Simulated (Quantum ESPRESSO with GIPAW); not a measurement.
# Neighbours in CuCl, shell by shell

Nantokite (CuCl), cubic, space group F4̄3m (No. 216), a = 5.210 Å. The picture shows the structure after relaxing cell and atoms with LDA in Quantum ESPRESSO with GIPAW.

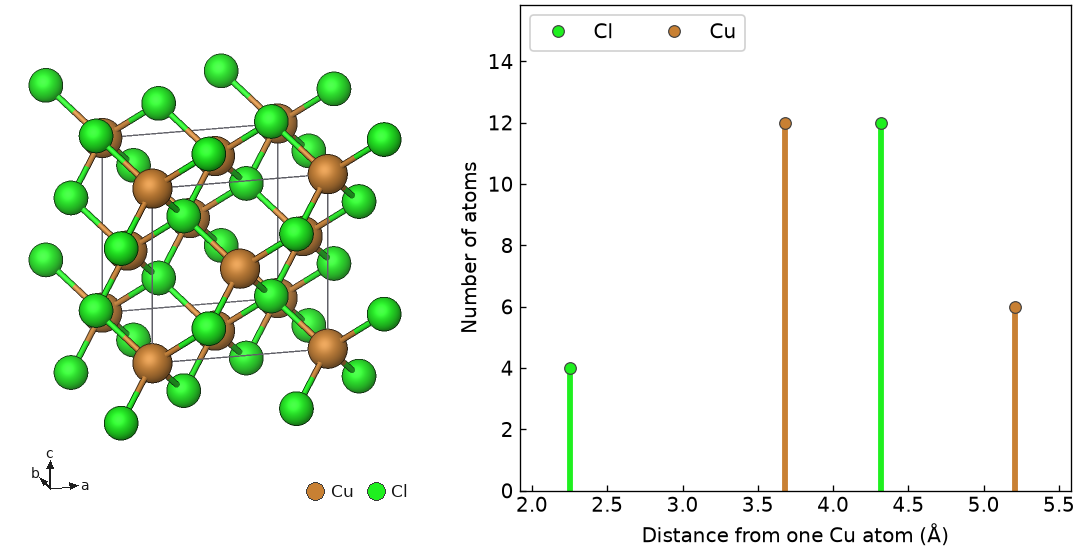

Counting outward from one Cu, the atoms come in shells: 4 Cl at 2.26 Å, 12 Cu at 3.68 Å, 12 Cl at 4.32 Å and 6 Cu at 5.21 Å. These are the distances at which a pair distribution function of the crystal peaks. The nearest other Cu atoms lie 3.68 Å away, 1.63 times as far as the first shell.

| distance (Å) | element | atoms |
| --- | --- | --- |
| 2.256 | Cl | 4 |
| 3.684 | Cu | 12 |
| 4.320 | Cl | 12 |
| 5.210 | Cu | 6 |

The relaxed cell's volume is 10.5 % smaller than the measured one.

Measured cost: 35 s on 2 MPI ranks of Arm Neoverse V2, shared host (Quantum ESPRESSO's pw.x, cell relaxation, LDA, CuCl, 2 atoms, k-mesh 5×5×5, cutoff 55 Ry).

[This study's Quantum ESPRESSO runs used a patched development version (8.0dev).]
